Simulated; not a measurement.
# Where the states of HgI₂ lie

HgI₂, orthorhombic, space group Cmc2₁ (No. 36), with a = 4.734 Å, b = 7.408 Å and c = 13.943 Å. An LDA calculation by the program (a plane-wave cutoff of 420 eV and 8 × 8 × 2 k-points); the density of states was taken on 10 × 10 × 4 k-points. The curves are smoothed (Gaussian, σ = 0.1 eV). Zero is the top of the valence band. Much of the empty weight without a curve is what the projection leaves unassigned; the run counts them as Hg 6p, though other empty shells have a part in them.

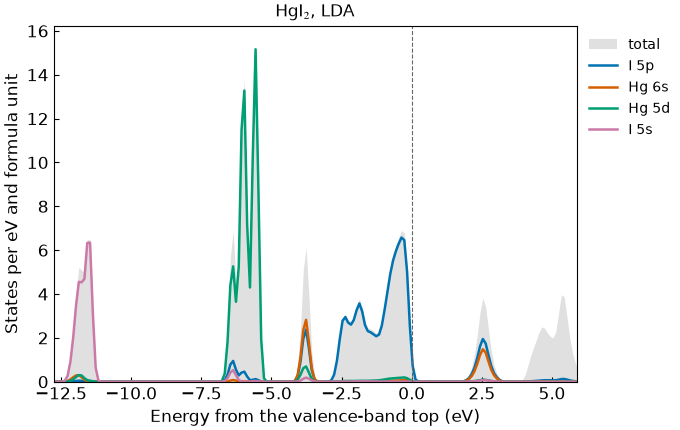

The uppermost 1 eV of the filled states is almost purely I 5p (95 %). Above the gap of 1.9 eV, the first 1.5 eV of empty states are a mix of I 5p (51 %) and Hg 6s (39 %). The filled states in the plot form four groups, at least 0.8 eV from each other: 10 electrons per formula unit between −2.8 and 0.0 eV (I 5p leads), 2 electrons per formula unit between −4.0 and −3.6 eV (Hg 6s and I 5p lead), 10 electrons per formula unit between −6.6 and −5.6 eV (Hg 5d leads) and 4 electrons per formula unit between −12.2 and −11.5 eV (I 5s leads). The tallest filled peak in the plot stands near −5.6 eV and is Hg 5d alone.

LDA puts filled localised shells such as Hg 5d too high; measured ones lie deeper as a rule. LDA as a rule gives too small a gap. Spin–orbit coupling is left out; it splits the Hg 5d level in two, over 1 eV apart.

Run time: 53 s on 8 threads of Arm Neoverse N1, shared host (SCF, fields at the nuclei and DOS, LDA, HgI2, 6 atoms, k-mesh 8×8×2, cutoff 420 eV, dense mesh 10×10×4).
